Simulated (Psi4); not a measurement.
**PBE0/cc-pVTZ run of BrF (bromine fluoride)**

Aim: the energy change on altering one bond length of BrF (bromine fluoride) at PBE0/cc-pVTZ, from 2 runs. 

The results are computed with Psi4 1.11.

2 further runs of the same task are left out: 2 that didn't finish.

**Measured values to compare with.**

From NIST CCCBDB, for the gas: dipole moment 1.42 D.

The runs below are set against these values where they give the same quantity.

### 1 The structure to begin with

BrF has 2 atoms, charge 0, and is taken as a singlet. As SMILES, `FBr`. Geometry: relaxed at PBE0-D4/def2-TZVP.

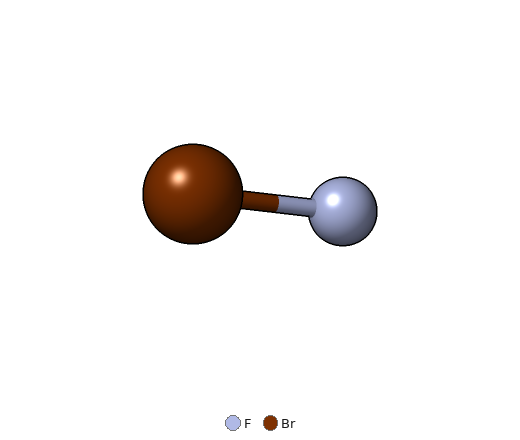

Viewed from a chosen angle; fluorine light blue, bromine brown.

### 2 Energy and gradient at PBE0/cc-pVTZ

brf.xyz

```xyz
2
BrF
F      0.000000     0.000000     0.023210
Br     0.000000     0.000000     1.776730
```

calc.py

```python
import psi4

psi4.set_memory(2200000000)
psi4.set_num_threads(1)
psi4.core.set_output_file('output.dat', False)

with open('brf.xyz') as f:
    atoms = ''.join(f.readlines()[2:])
geom = psi4.geometry('0 1\n' + atoms + 'symmetry c1\nno_reorient\nno_com')

psi4.set_options({
    'basis': 'cc-pVTZ',
    'reference': 'rks',
    'puream': True,
    'e_convergence': 1e-09,
    'd_convergence': 1e-08,
    'scf_type': 'pk',
    'dft_radial_points': 99,
    'dft_spherical_points': 590,
})

E, wfn = psi4.gradient("pbe0", return_wfn=True)
print('gradient / Eh bohr^-1')
print(E.np.round(6))
print(f'energy = {wfn.energy():.10f} Eh')
```

Started as:

```bash
$ python calc.py
```

output.dat:

```text
[...]
  Running in c1 symmetry.
[...]
  Nuclear repulsion =   95.060690132447888
[...]
  Multiplicity = 1
[...]
  Nalpha       = 22
  Nbeta        = 22
[...]
    Number of basis functions: 73
[...]
   @RKS iter   1: -2673.42833342712674   -1.44133e+00   1.46697e-02 ADIIS/DIIS
[...]
   @RKS iter  10: -2673.62366566735955   -1.36424e-12   1.32834e-09 DIIS
[...]
    Orbital Energies [Eh]
    ---------------------
    Doubly Occupied:
       1A   -483.336590     2A    -62.734375     3A    -56.510271
       4A    -56.503557     5A    -56.503557     6A    -24.805165
       7A     -8.849460     8A     -6.666475     9A     -6.644403
      10A     -6.644403    11A     -2.751564    12A     -2.745225
      13A     -2.745225    14A     -2.727294    15A     -2.727294
      16A     -1.244894    17A     -0.814206    18A     -0.524143
      19A     -0.482614    20A     -0.482614    21A     -0.323618
      22A     -0.323618
[...]
  @RKS Final Energy: -2673.62366566735955
   => Energetics <=
    Nuclear Repulsion Energy =             95.0606901324478883
    One-Electron Energy =               -3909.7017749117462699
    Two-Electron Energy =                1217.4818337356468874
    DFT Exchange-Correlation Energy =     -76.4644146237085067
    Empirical Dispersion Energy =           0.0000000000000000
    VV10 Nonlocal Energy =                  0.0000000000000000
    Total Energy =                      -2673.6236656673600010
[...]
 Multipole Moments:
 ------------------------------------------------------------------------------------
     Multipole            Electronic (a.u.)      Nuclear  (a.u.)        Total (a.u.)
 ------------------------------------------------------------------------------------
 L = 1.  Multiply by 2.5417464519 to convert [e a0] to [Debye]
 Dipole X            :          0.0000000            0.0000000            0.0000000
 Dipole Y            :          0.0000000            0.0000000            0.0000000
 Dipole Z            :       -117.3772265          117.9084034            0.5311769
 Magnitude           :                                                    0.5311769
[...]
  -Total Gradient:
     Atom            X                  Y                   Z
    ------   -----------------  -----------------  -----------------
       1        0.000000000000     0.000000000000    -0.000006555017
       2       -0.000000000000    -0.000000000000     0.000015576290
[...]
```

Standard output:

```text
gradient / Eh bohr^-1
[[ 0.0e+00  0.0e+00 -7.0e-06]
 [-0.0e+00 -0.0e+00  1.6e-05]]
energy = -2673.6236656674 Eh
```

It took 2.1 min on 1 thread of Intel Xeon at 2.50GHz (Skylake/Cascade Lake), shared host; peak memory 1.3 GiB.

### 3 The distorted shape at the same level

calc.in

```
memory 2.2 GB

molecule mol {
  0 1
  F      0.000000     0.000000    -0.853570
  Br     0.000000     0.000000     1.776730
  symmetry c1
}

set {
  puream               true
  e_convergence        1e-09
  d_convergence        1e-08
  scf_type             pk
  dft_radial_points    99
  dft_spherical_points 590
}

e_tot, wfn = gradient('pbe0/cc-pVTZ', return_wfn=True)
oeprop(wfn, 'QUADRUPOLE', 'LOWDIN_CHARGES', 'MAYER_INDICES')
print_variables()
```

Started as:

```bash
$ psi4 -n 1 calc.in calc.out
```

calc.out:

```text
[...]
  Running in c1 symmetry.
[...]
  Nuclear repulsion =   63.373311546610658
[...]
  Multiplicity = 1
[...]
  Nalpha       = 22
  Nbeta        = 22
[...]
    Number of basis functions: 73
[...]
   @RKS iter   1: -2673.26468757845214   -1.64299e+00   1.49265e-02 ADIIS/DIIS
[...]
   @RKS iter  13: -2673.51401315245630   -1.81899e-12   1.17371e-09 DIIS
[...]
    Orbital Energies [Eh]
    ---------------------
    Doubly Occupied:
       1A   -483.368858     2A    -62.766048     3A    -56.542422
       4A    -56.535133     5A    -56.535133     6A    -24.781727
       7A     -8.879081     8A     -6.696839     9A     -6.673572
      10A     -6.673572    11A     -2.781123    12A     -2.774983
      13A     -2.774983    14A     -2.756258    15A     -2.756258
      16A     -1.149922    17A     -0.838692    18A     -0.419548
      19A     -0.408818    20A     -0.408818    21A     -0.368127
      22A     -0.368127
[...]
  @RKS Final Energy: -2673.51401315245630
   => Energetics <=
    Nuclear Repulsion Energy =             63.3733115466106582
    One-Electron Energy =               -3845.8531678018084676
    Two-Electron Energy =                1185.3063702556739827
    DFT Exchange-Correlation Energy =     -76.3405271529325802
    Empirical Dispersion Energy =           0.0000000000000000
    VV10 Nonlocal Energy =                  0.0000000000000000
    Total Energy =                      -2673.5140131524567551
[...]
  -Total Gradient:
     Atom            X                  Y                   Z
    ------   -----------------  -----------------  -----------------
       1        0.000000000000    -0.000000000000    -0.061361012547
       2       -0.000000000000    -0.000000000001     0.061361003051
[...]
 Multipole Moments:
 ------------------------------------------------------------------------------------
     Multipole            Electronic (a.u.)      Nuclear  (a.u.)        Total (a.u.)
 ------------------------------------------------------------------------------------
 L = 1.  Multiply by 2.5417464519 to convert [e a0] to [Debye]
 Dipole X            :          0.0000000            0.0000000            0.0000000
 Dipole Y            :         -0.0000000            0.0000000           -0.0000000
 Dipole Z            :          3.4496546           -2.3006258            1.1490288
 Magnitude           :                                                    1.1490288
 L = 2.  Multiply by 1.3450342976 to convert [e a0^2] to [Debye ang]
 Quadrupole XX       :        -17.3522371            0.0000000          -17.3522371
 Quadrupole XY       :         -0.0000000            0.0000000           -0.0000000
[...]
```

Run time: 2.1 min. Hardware: 1 thread of Intel Xeon at 2.50GHz (Skylake/Cascade Lake), shared host; peak memory 1.3 GiB.

### 4 Results

At PBE0/cc-pVTZ:

| quantity | value |
| --- | --- |
| first shape: total energy | -2673.62367 Eh |
| first shape: dipole moment | 1.35 D |
| first shape: HOMO energy | -8.81 eV |
| first shape: LUMO energy | -3.27 eV |
| first shape: HOMO–LUMO gap | 5.54 eV |
| first shape: largest force on an atom | 0.001 eV/Å |
| distorted shape: total energy | -2673.51401 Eh |
| distorted shape: dipole moment | 2.92 D |
| distorted shape: HOMO energy | -10.02 eV |
| distorted shape: LUMO energy | -7.65 eV |
| distorted shape: HOMO–LUMO gap | 2.37 eV |
| distorted shape: largest force on an atom | 3.155 eV/Å |
| energy change with the F1–Br2 bond stretched from 1.754 to 2.630 Å | 2.984 eV |

What this shows: One bond (distorted shape) is far stretched, which a spin-restricted single reference describes badly; a broken-symmetry solution may lie lower. With the F1–Br2 bond stretched from 1.754 to 2.630 Å the energy rises by 2.98 eV (69 kcal/mol). A restricted reference can't describe the breaking bond well at this length. The measured dipole moment is 1.42 D (NIST CCCBDB); the computed value is 0.07 D (5 %) too low.
